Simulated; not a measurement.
# Ta₂₇CuN₂₇ (charge +1): single-point calculation (part 1 of 2)

System: Ta₂₇CuN₂₇ (defect cell, 55 atoms in the cell, total charge +1).
Method: DFT PBE, scalar-relativistic, plane waves, PAW, spin-polarised.

The structure derives from an entry of the Crystallography Open Database.

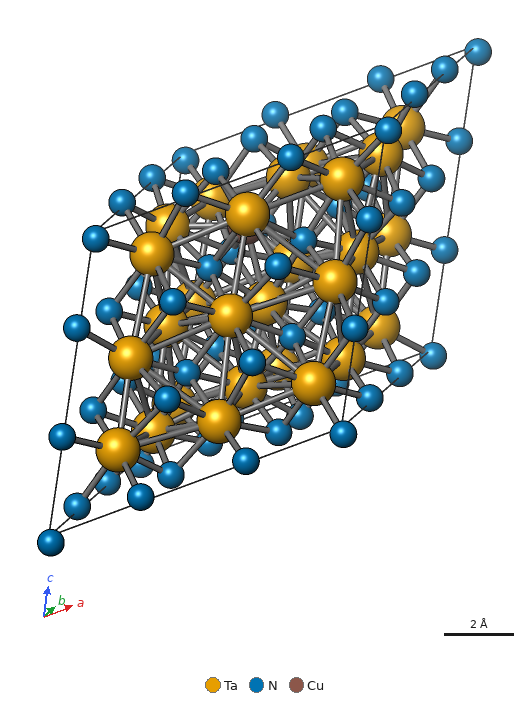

**Figure 1.** The structure (ball-and-stick view of the cell of the calculation, seen slightly off an axis). An atom can appear more than once, as a periodic image.

## Input file
```yaml
crystal:
  lattice:
    - [0.0, 6.537, 6.537]
    - [6.537, 0.0, 6.537]
    - [6.537, 6.537, 0.0]
  atoms:
    - { symbol: Ta, position: [0.1590289943, 0.159491906, 0.1867245312] }
    - { symbol: Ta, position: [0.1568074444, 0.1573518083, 0.4898294687] }
    - { symbol: Ta, position: [0.173044425, 0.1734789807, 0.8227620885] }
    - { symbol: Ta, position: [0.1802728744, 0.5039625205, 0.1518425994] }
    - { symbol: Ta, position: [0.17299973, 0.4902244489, 0.5059767483] }
    - { symbol: Ta, position: [0.1198823848, 0.5133623525, 0.8458193968], spin: 0.2 }
    - { symbol: Ta, position: [0.1469078204, 0.8348502854, 0.1672834652] }
    - { symbol: Ta, position: [0.1589886886, 0.8543089019, 0.4919107734] }
    - { symbol: Ta, position: [0.1805089878, 0.8191466037, 0.8364065302] }
    - { symbol: Ta, position: [0.5033054963, 0.1808954371, 0.1520699578] }
    - { symbol: Ta, position: [0.489894673, 0.1734048579, 0.5059111377] }
    - { symbol: Ta, position: [0.5128679367, 0.1203734985, 0.8457222842], spin: 0.2 }
    - { symbol: Ta, position: [0.4913544029, 0.491728177, 0.1911528876] }
    - { symbol: Ta, position: [0.5128730583, 0.5133196942, 0.4527494057], spin: 0.2 }
    - { symbol: Ta, position: [0.525747311, 0.5262234041, 0.8587896549], spin: 0.2 }
    - { symbol: Ta, position: [0.5037261792, 0.8279279967, 0.1604178953] }
    - { symbol: Ta, position: [0.5032065449, 0.8193941411, 0.5136138551] }
    - { symbol: Ta, position: [0.4914088643, 0.8585151505, 0.8242905983] }
    - { symbol: Ta, position: [0.8343060655, 0.1474174095, 0.167223995] }
    - { symbol: Ta, position: [0.8537322534, 0.1595576001, 0.49206777] }
    - { symbol: Ta, position: [0.8190446122, 0.1807225794, 0.8364507655] }
    - { symbol: Ta, position: [0.8274119364, 0.5041217349, 0.1604313796] }
    - { symbol: Ta, position: [0.8190466159, 0.5039399772, 0.5132877918] }
    - { symbol: Ta, position: [0.858101652, 0.4918801391, 0.8243201434] }
    - { symbol: Ta, position: [0.8398981288, 0.8405024913, 0.1729548926] }
    - { symbol: Ta, position: [0.8342293038, 0.8347024242, 0.47991539] }
    - { symbol: Ta, position: [0.8274442332, 0.8279804249, 0.8366759961] }
    - { symbol: "N", position: [0.0085312478, 0.0087353189, -0.0261489561] }
    - { symbol: "N", position: [-0.0036777416, -0.0029948233, 0.3295594082] }
    - { symbol: "N", position: [-0.0075854054, -0.0073665729, 0.6902487477] }
    - { symbol: "N", position: [-0.0012631096, 0.312016131, 0.0183441391] }
    - { symbol: "N", position: [-0.0077171935, 0.3577810733, 0.325219986] }
    - { symbol: "N", position: [0.0074135179, 0.3221669976, 0.6547443995] }
    - { symbol: "N", position: [-0.0084780283, 0.6757279212, 0.0082880683] }
    - { symbol: "N", position: [0.0084584317, 0.6414295576, 0.3412661576] }
    - { symbol: "N", position: [-0.0012899748, 0.6859105209, 0.6444820114] }
    - { symbol: "N", position: [0.311595123, -0.0008134288, 0.0183615947] }
    - { symbol: "N", position: [0.3572737753, -0.007275029, 0.3253371624] }
    - { symbol: "N", position: [0.3216059662, 0.0078846755, 0.654840346] }
    - { symbol: "N", position: [0.318461346, 0.3187559427, 0.0060659295], spin: 0.2 }
    - { symbol: "N", position: [0.3215850143, 0.3223291234, 0.3404207459] }
    - { symbol: "N", position: [0.340796712, 0.3412164342, 0.6735486796], spin: 0.2 }
    - { symbol: "N", position: [0.3383764097, 0.6797467989, 0.0123719731] }
    - { symbol: "N", position: [0.311486106, 0.6858776088, 0.3316813354] }
    - { symbol: "N", position: [0.3184160886, 0.6734788317, 0.6512005368], spin: 0.2 }
    - { symbol: "N", position: [0.6751019603, -0.0077789178, 0.0082686166] }
    - { symbol: "N", position: [0.6408756194, 0.0087688331, 0.3413843194] }
    - { symbol: "N", position: [0.6854607203, -0.0008113059, 0.6444265408] }
    - { symbol: "N", position: [0.6793184911, 0.3388068975, 0.0122496047] }
    - { symbol: "N", position: [0.6854506312, 0.3118533009, 0.3317329304] }
    - { symbol: "N", position: [0.6730945052, 0.3190523649, 0.6514782991], spin: 0.2 }
    - { symbol: "N", position: [0.657974618, 0.658438151, -0.0090305498] }
    - { symbol: "N", position: [0.6751957204, 0.6757540881, 0.3246933082] }
    - { symbol: "N", position: [0.6792583581, 0.6796734236, 0.671386853] }
    - { symbol: Cu, position: [0.4274059185, 0.4278659937, 0.7602094729], spin: 0.2 }
magnetization:
  spin_polarized: true
total_charge: 1
basis:
  ecutwfc: 420
  fft_grid_basis: typed
kpoints:
  mp_grid: { grid: [2, 2, 2] }
hamiltonian:
  xc: pbe
  pseudopotentials: { kind: paw }
scf:
  occupations: { method: gaussian, width: 0.05 }
output:
  forces: true
  stress: false
  eigenvalues: true
  bader: true
  write_density: true
  volumetric_format: npy
  populations: true
```

Launched with:
```bash
dft run input.yaml --threads 8 --pin off --max-ram 16384MiB --backend cpu --events-out ev --progress --plain --runs-dir out
```

## The program's output
```
Engine: dft, aarch64-unknown-linux-gnu
Pseudopotentials: kind: paw
Pseudopotential: Ta, paw, valence charge 13, recommended cutoff 420 eV (normal), Ta.paw
Pseudopotential: N, paw, valence charge 5, recommended cutoff 420 eV (normal), N.paw
Pseudopotential: Cu, paw, valence charge 19, recommended cutoff 420 eV (normal), Cu.paw
Functional definition: PBE
  parameter kappa = 0.804
  parameter beta = 0.06672455060314922
  exchange = pbe_x(kappa = kappa, mu = beta*pi^2/3)
  correlation = pbe_c(beta = beta)
Crystal: 55 atoms, lattice volume = 558.683 Å³
Basis set: ecut = 420 eV, 10969 PW (Γ), exchange–correlation on 128×128×128 points (8 copies of the dense FFT grid, shifted against one another)
Bands: 308, of which v1, the nominal top of the filled ones, is band 252 counted from 1 (251 counted from 0)
Symmetry: 1 space group operations
Space group: P1 (ITA 1), of the structure as read, at distance tolerance 8.2e-5 Å
Magnetic group: BNS 1.1 (UNI 1), of the structure as read, at distance tolerance 8.2e-5 Å
k-points: 8
Non-local potential: Ta, projectors of the file, l = 0: 3, l = 1: 2, l = 2: 2, l = 3: 1
Non-local potential: N, projectors of the file, l = 0: 2, l = 1: 2, l = 2: 1
Non-local potential: Cu, projectors of the file, l = 0: 3, l = 1: 2, l = 2: 3, l = 3: 1
PAW form: soft (Blöchl's): semilocal exchange-correlation on the pseudo side does not see the compensation charge
PAW one-centre angular grid: Ta, 590 points (default); XC on 64 Gauss nodes
PAW one-centre angular grid: N, 110 points (default); XC on 64 Gauss nodes
PAW one-centre angular grid: Cu, 590 points (default); XC on 64 Gauss nodes
Initial density: superposition of atomic densities (chi_scale 0.1, normalization cell, long waves kept (reshape's long-wave potential 0.14 eV rms))
Starting moments: Σ|m| = 1.8 μB on 9 of 55 sites
Initial wavefunctions: pseudopotential atomic-orbital guess
Functional: x = pbe(κ = 0.804, μ = 0.2195149727645171), c = pbe(β = 0.06672455060314922)
SCF iter   1: F=—  HF=-285246.468031 eV  |F-HF|=—  |Δ(HF+E_count)|=         —  Δρ=1.91e-1 (↑1.91e-1 ↓1.91e-1)  dr2=1.00e3  dr2_m=1.01e-1  M=0.209 μB ∫|m|=0.307 μB  β_m=0.30  ethr=3.10e-3  ⟨swp⟩=6.1  Hψ=16497  notcnv=0  defer=296
Mixer restart at iter 1: flushing history
preconditioner: auto → Kerker (q_TF=auto, 2.682 Å⁻¹)  [metal: Δε(μ)=0.020 eV  Ē_g=10.079 eV  σ=0.050 eV  W_gap=0.22  n_scr=168 (ndim 8)  ℏωp=26.3 eV  f_vac=0.000  D(μ)=24.02/eV (n_scr^D=180)]
spin=Collinear: Kerker preconditioning applied to the charge; magnetization (m = ρ↑ − ρ↓) channel mixes plain (no charge-response kernel on spin).
SCF iter   2: F=—  HF=-285255.722562 eV  |F-HF|=—  |Δ(HF+E_count)|=    9.25e0  Δρ=8.33e-2 (↑8.33e-2 ↓8.31e-2)  dr2=8.63e1  dr2_m=5.54e-2  M=0.084 μB ∫|m|=0.218 μB  β_m=0.26  ethr=3.10e-3  ⟨swp⟩=4.4  Hψ=19554  notcnv=0  defer=760
SCF iter   3: F=—  HF=-285223.615549 eV  |F-HF|=—  |Δ(HF+E_count)|=    3.21e1  Δρ=5.00e-2 (↑5.00e-2 ↓4.99e-2)  dr2=3.56e1  dr2_m=3.91e-2  M=0.056 μB ∫|m|=0.191 μB  β_m=0.59  ethr=3.10e-3  ⟨swp⟩=4.0  Hψ=14936  notcnv=0  defer=802
SCF iter   4: F=—  HF=-285221.103217 eV  |F-HF|=—  |Δ(HF+E_count)|=    2.51e0  Δρ=1.28e-2 (↑1.24e-2 ↓1.28e-2)  dr2=3.76e0  dr2_m=6.35e-3  M=0.015 μB ∫|m|=0.097 μB  β_m=0.75  ethr=3.10e-3  ⟨swp⟩=3.9  Hψ=11342  notcnv=0  defer=804
SCF iter   5: F=—  HF=-285222.941062 eV  |F-HF|=—  |Δ(HF+E_count)|=    1.84e0  Δρ=1.31e-2 (↑1.31e-2 ↓1.30e-2)  dr2=3.06e0  dr2_m=3.32e-4  M=0.005 μB ∫|m|=0.035 μB  β_m=0.74  ethr=7.47e-4  ⟨swp⟩=2.5  Hψ=9938  notcnv=0  defer=806
SCF iter   6: F=—  HF=-285222.650742 eV  |F-HF|=—  |Δ(HF+E_count)|=   2.90e-1  Δρ=7.18e-3 (↑7.18e-3 ↓7.15e-3)  dr2=9.55e-1  dr2_m=6.37e-5  M=0.003 μB ∫|m|=0.015 μB  β_m=0.76  ethr=6.08e-4  ⟨swp⟩=2.0  Hψ=6610  notcnv=0  defer=806
SCF iter   7: F=—  HF=-285222.530951 eV  |F-HF|=—  |Δ(HF+E_count)|=   1.20e-1  Δρ=2.84e-3 (↑2.84e-3 ↓2.84e-3)  dr2=1.82e-1  dr2_m=3.35e-6  M=0.001 μB ∫|m|=0.004 μB  β_m=0.80  ethr=1.90e-4  ⟨swp⟩=2.0  Hψ=9589  notcnv=0  defer=806
SCF iter   8: F=—  HF=-285222.512394 eV  |F-HF|=—  |Δ(HF+E_count)|=   1.86e-2  Δρ=1.35e-3 (↑1.35e-3 ↓1.35e-3)  dr2=4.70e-2  dr2_m=1.22e-7  M=0.000 μB ∫|m|=0.001 μB  β_m=0.81  ethr=3.61e-5  ⟨swp⟩=2.0  Hψ=5704  notcnv=0  defer=806
SCF iter   9: F=—  HF=-285222.505625 eV  |F-HF|=—  |Δ(HF+E_count)|=   6.77e-3  Δρ=2.13e-4 (↑2.10e-4 ↓2.13e-4)  dr2=3.07e-3  dr2_m=1.82e-8  M=0.000 μB ∫|m|=0.000 μB  β_m=0.82  ethr=9.33e-6  ⟨swp⟩=2.0  Hψ=8972  notcnv=0  defer=806
SCF iter  10: F=—  HF=-285222.505148 eV  |F-HF|=—  |Δ(HF+E_count)|=   4.76e-4  Δρ=7.10e-5 (↑7.06e-5 ↓7.10e-5)  dr2=3.52e-4  dr2_m=6.20e-9  M=0.000 μB ∫|m|=0.000 μB  β_m=0.91  ethr=6.09e-7  ⟨swp⟩=2.0  Hψ=6744  notcnv=0  defer=806
SCF iter  11: F=—  HF=-285222.505177 eV  |F-HF|=—  |Δ(HF+E_count)|=   2.87e-5  Δρ=3.29e-5 (↑3.25e-5 ↓3.29e-5)  dr2=5.44e-5  dr2_m=1.15e-9  M=0.000 μB ∫|m|=0.000 μB  β_m=0.92  ethr=6.99e-8  ⟨swp⟩=2.0  Hψ=6712  notcnv=0  defer=806
SCF iter  12: F=—  HF=-285222.505238 eV  |F-HF|=—  |Δ(HF+E_count)|=   6.13e-5  Δρ=2.85e-5 (↑2.85e-5 ↓2.85e-5)  dr2=1.86e-5  dr2_m=2.64e-11  M=0.000 μB ∫|m|=0.000 μB  β_m=0.82  ethr=1.08e-8  ⟨swp⟩=2.0  Hψ=8952  notcnv=0  defer=806
SCF iter  13: F=—  HF=-285222.505236 eV  |F-HF|=—  |Δ(HF+E_count)|=   2.14e-6  Δρ=4.77e-6 (↑4.77e-6 ↓4.77e-6)  dr2=1.10e-6  dr2_m=1.16e-11  M=0.000 μB ∫|m|=0.000 μB  β_m=0.90  ethr=3.70e-9  ⟨swp⟩=2.0  Hψ=8920  notcnv=0  defer=806
SCF iter  14: F=—  HF=-285222.505236 eV  |F-HF|=—  |Δ(HF+E_count)|=   3.64e-8  Δρ=2.22e-6 (↑2.22e-6 ↓2.22e-6)  dr2=2.06e-7  dr2_m=2.39e-12  M=0.000 μB ∫|m|=0.000 μB  β_m=0.95  ethr=2.18e-10  ⟨swp⟩=2.0  Hψ=6838  notcnv=0  defer=806
SCF iter  15: F=-285222.505236 eV  HF=-285222.505236 eV  |F-HF|=4.64e-8  |Δ(HF+E_count)|=   2.97e-9  Δρ=9.81e-7 (↑9.81e-7 ↓9.78e-7)  dr2=5.14e-8  dr2_m=7.99e-13  M=0.000 μB ∫|m|=0.000 μB  ethr=1.98e-11  ⟨swp⟩=11.2  Hψ=25830  notcnv=0
SCF 1 converged in 15 iterations: F = -285222.505236 eV  dr2 = 5.14e-8
  greatest PAW one-centre occupation: 1.000 electrons in one spin orbital (limit 2), on the Cu atom at site 54 (counted from 0), in its partial waves of l = 0
```

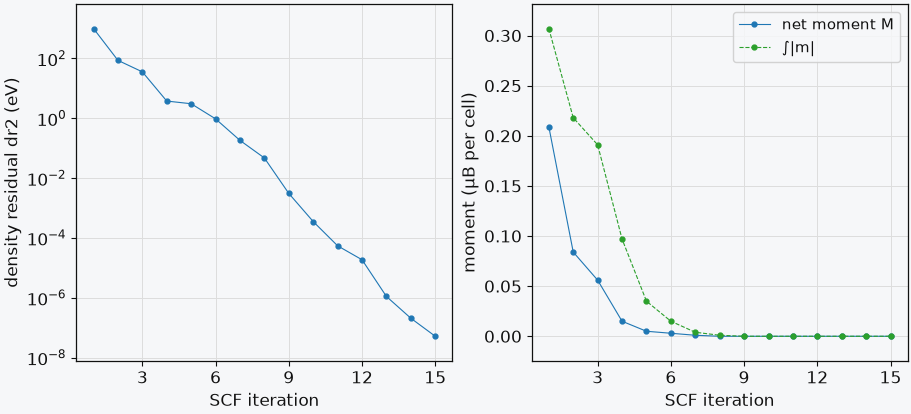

**Figure 2.** Convergence of the self-consistent field: density residual dr2 and magnetic moment against the SCF iteration. The residual falls at every step. The net moment goes from 0.2 to 0.0 μB per cell, and ∫|m| falls to zero.

```
WARN: the starting moments were not kept: the SCF closed with an absolute magnetisation of 2.8e-6 μB, where they sum to 1.8 μB in size (9 sites). That is at most 0.1 of that sum. Measured as dr2_m measures the in/out step, that magnetisation stands 1.6e-13 eV from none, at or under the dr2_threshold of 1.0e-7 eV: it is no larger than a step whose dr2_m would equal this threshold. The system may hold no moment; this SCF shows only that its start led to no more than that. To try another start: raise the starting moments (crystal.atoms[].spin, magnetization.per_species, magnetization.initial_magnetization, or on a non-collinear deck that types none of these the spinor_matrix: blocks that start its atoms; where the total moment is fixed, keep their sum and leave initial_magnetization as it is; typed ones take the place of any that the run laid by itself, positive ones on a crystal's lanthanoids without a Hubbard term where scf.initial_density.shell_occupations: [] is typed) or, if the notice of its spin-set hold's release reads "site moments contracting" or "site moments show no strong build", lengthen the hold (scf.mixing.spin_hold: { on: { confirm: 4 } }). Each may lead to a state that holds a moment. A second SCF, from the converged charge density, with the starting moments and any scf.initial_density.shell_occupations laid on it anew, would have followed, and was not run: the deck does not ask for one (magnetization.retry_lost_moments is false, the default). To let it run, set magnetization.retry_lost_moments: true and run the deck again, where that key's refused combinations let it; where memory then withholds it, that run's warning says so.
SCF converged after 15 iterations
Magnetization: 0.0000 μB (252.0000 up, 252.0000 down)
Absolute magnetization: 0.0000 μB (∫|ρ↑−ρ↓|, with the PAW one-centre terms)
Spin contamination: 0.0000 ħ² per cell (⟨S²⟩ above its minimum at these occupations)
Per-site moments (μB) at R_I (Å): [(-9.23768723620585e-9, 0.8632027577169645), (-1.3909852988588945e-8, 0.8910766991348911), (-1.4858873368897668e-8, 0.8893453341822964), (9.287878964233403e-9, 0.8875880723720763), (-3.080803673805638e-8, 0.8893058096386997), (9.45186088240848e-8, 0.8839931800408141), (-2.9906862984030838e-9, 0.847443691936549), (-2.820108159232012e-9, 0.8633165527208408), (1.98696618877979e-9, 0.8880227043560135), (3.1063586149778234e-9, 0.887570660807156), (-2.4482427190697488e-8, 0.8891057581616909), (6.301857990461671e-8, 0.8838948739079857), (-1.5640344710984024e-8, 0.8999129375276897), (6.353231731208655e-8, 0.8839444329513513), (1.1680946030509133e-7, 0.8377719298486743), (5.307792470122892e-9, 0.8918502535207379), (-2.0527945409387103e-8, 0.8879923429283634), (-3.170381665174973e-8, 0.8998331444321447), (8.72432459423805e-10, 0.8472697084516105), (-1.594330044084502e-8, 0.8637187022201683), (-1.2662035377436514e-8, 0.8876300781946133), (-1.467775343642924e-8, 0.891722723014566), (-1.0901393038430857e-8, 0.8876377045693659), (-1.785675891487519e-8, 0.8998881710686168), (-3.832987498603773e-9, 0.8897457254448782), (2.9903476243083494e-9, 0.8474101366078735), (-9.19056911525847e-9, 0.8915943735579389), (5.072355325199731e-9, 0.8876300781946133), (-6.778457998212291e-9, 0.8757680580119408), (3.454221154954127e-10, 0.8915943735579389), (-1.699136601423118e-8, 0.8839931800408141), (-3.9509996261782505e-9, 0.891722723014566), (-5.5542862987731744e-9, 0.8910766991348911), (-7.521215894333877e-9, 0.8854954860700384), (8.092002080295934e-9, 0.8875880723720763), (-1.9475836543385204e-8, 0.8840319074191609), (-1.210152830563729e-8, 0.8838948739079857), (-4.726229178406628e-9, 0.8918502535207379), (-2.5308884902747305e-10, 0.8912816145919236), (1.2544127963844086e-7, 0.786125949825121), (-7.688118990052293e-9, 0.8911427831900459), (9.521515599970667e-8, 0.8093022944945394), (-1.8205334755282064e-8, 0.8380960439930607), (-1.4057106807750647e-8, 0.8839444329513513), (1.364066966277626e-7, 0.7854674512084977), (-7.020806805054101e-9, 0.8854534818272166), (1.4537525165069906e-8, 0.887570660807156), (-1.41907476845352e-8, 0.8839476609902801), (-1.822482875420805e-8, 0.83794605843013), (-1.504463855385391e-8, 0.8840626804033224), (1.3491249887756334e-7, 0.7853188316483444), (1.4013409170766897e-8, 0.9075467440610978), (-1.5486447554441424e-8, 0.8854388362237681), (-1.244745469278221e-8, 0.8377719298486743), (-1.6627063109269888e-8, 0.7853188316483444)]
Free energy (F): -285222.505236 eV
Harris-Foulkes:  -285222.505236 eV  (|F-HF|=4.64e-8)
Internal energy: -285222.487103 eV  (E = F + TS)
E sigma→0 (E₀):  -285222.496169 eV
Entropy (-TS):   -0.018133 eV (-0.330 meV/atom)
Fermi energy:    22.224091 eV
--- Per-component energies (eV) ---
  E_band       = -1042.048679
  E_kinetic    = 13913.527280
  E_local      = -20499.802838  (includes V_loc(G=0)·N_el)
  E_nonlocal   = 2034.317931
  E_hartree    = 7668.882616
  E_xc         = -7675.498270
  E_vxc        = -7777.245423  (∫ρ·V_xc dr)
  E_paw        = -231833.468246  (= ΣΔE_a)
  E_vpaw       = -4050.621487  (= ΣTr[D̂ρ^β])
  E_aug_tail   = 0.007088  (compensation charges beyond the density's cutoff)
  E_ewald      = -48830.452664
  E_smearing   = -0.018133  (= −TS)
  E_closure    = 0.000000  (closes the sum)
  E_deformation_potential = 29.586751  (in the stress; not in F)
  Σ components = -285222.505236   (vs F -285222.505236, Δ=0.00e0)
--- Forces (eV/Å), atoms counted from 1 ---
  atom   1  Ta    -0.09758692    -0.09986242     0.06376551
  atom   2  Ta    -0.04212013    -0.03522324    -0.03890584
  atom   3  Ta     0.03664082     0.02790264    -0.07548006
  atom   4  Ta     0.10224142    -0.07445351    -0.05081911
  atom   5  Ta     0.04481556    -0.07155223     0.03033279
  atom   6  Ta    -0.09371720     0.01518079     0.01623276
  atom   7  Ta    -0.03299065    -0.02043606    -0.02128775
  atom   8  Ta    -0.10059776     0.07525018    -0.10397354
  atom   9  Ta     0.11603466    -0.06151210    -0.07683343
  atom  10  Ta    -0.08265470     0.10881431    -0.05269334
  atom  11  Ta    -0.07164675     0.03188584     0.02846736
  atom  12  Ta     0.01619269    -0.09434247     0.01071195
  atom  13  Ta    -0.06339219    -0.06595552     0.02082713
  atom  14  Ta     0.02125268     0.01956281    -0.09223568
  atom  15  Ta     0.08416873     0.08495174     0.07200954
  atom  16  Ta     0.09521789     0.00197527    -0.00260539
  atom  17  Ta    -0.08944165    -0.06273817     0.11716734
  atom  18  Ta    -0.04703664     0.01422378    -0.05544518
  atom  19  Ta    -0.02132637    -0.02695457    -0.02183025
  atom  20  Ta     0.07077029    -0.10135450    -0.10144789
  atom  21  Ta    -0.05686937     0.11685514    -0.07535026
  atom  22  Ta     0.00601132     0.09500262     0.00194168
  atom  23  Ta    -0.05950978    -0.08065722     0.11311225
  atom  24  Ta     0.00657300    -0.05125681    -0.05780800
  atom  25  Ta    -0.06279357    -0.06177275    -0.05936999
  atom  26  Ta    -0.01455227    -0.01345840    -0.02178332
  atom  27  Ta    -0.00338526    -0.00250437     0.09250284
  atom  28  N     -0.00436115    -0.00193044    -0.00647526
  atom  29  N      0.07803888     0.07681119     0.07996901
  atom  30  N     -0.03813244    -0.04738104    -0.04720739
  atom  31  N      0.04144875    -0.01143950     0.01339630
  atom  32  N     -0.04516876    -0.04571875    -0.04623876
  atom  33  N      0.11916578     0.03730346     0.03676110
  atom  34  N     -0.06158542     0.01358670     0.01601741
  atom  35  N     -0.00074098    -0.00743097    -0.00014512
  atom  36  N      0.04344773     0.01695787    -0.01483024
  atom  37  N     -0.01603904     0.03685558     0.01666751
  atom  38  N     -0.04953508    -0.04829213    -0.04257777
  atom  39  N      0.03595199     0.11403990     0.03977935
  atom  40  N      0.10603792     0.10405517    -0.04448233
  atom  41  N      0.03180619     0.03819632     0.11417472
  atom  42  N     -0.03719326    -0.03384606    -0.04271753
  atom  43  N      0.00388682    -0.03925387    -0.03665993
  atom  44  N     -0.01905212     0.02555170     0.04290077
```

Timing: the run behind this (55 atoms in its input) needed 5.3 min (wall time) on 8 threads of Arm Neoverse N1, with a peak memory of 6.6 GiB. The host was shared with other jobs. The program was a development build.
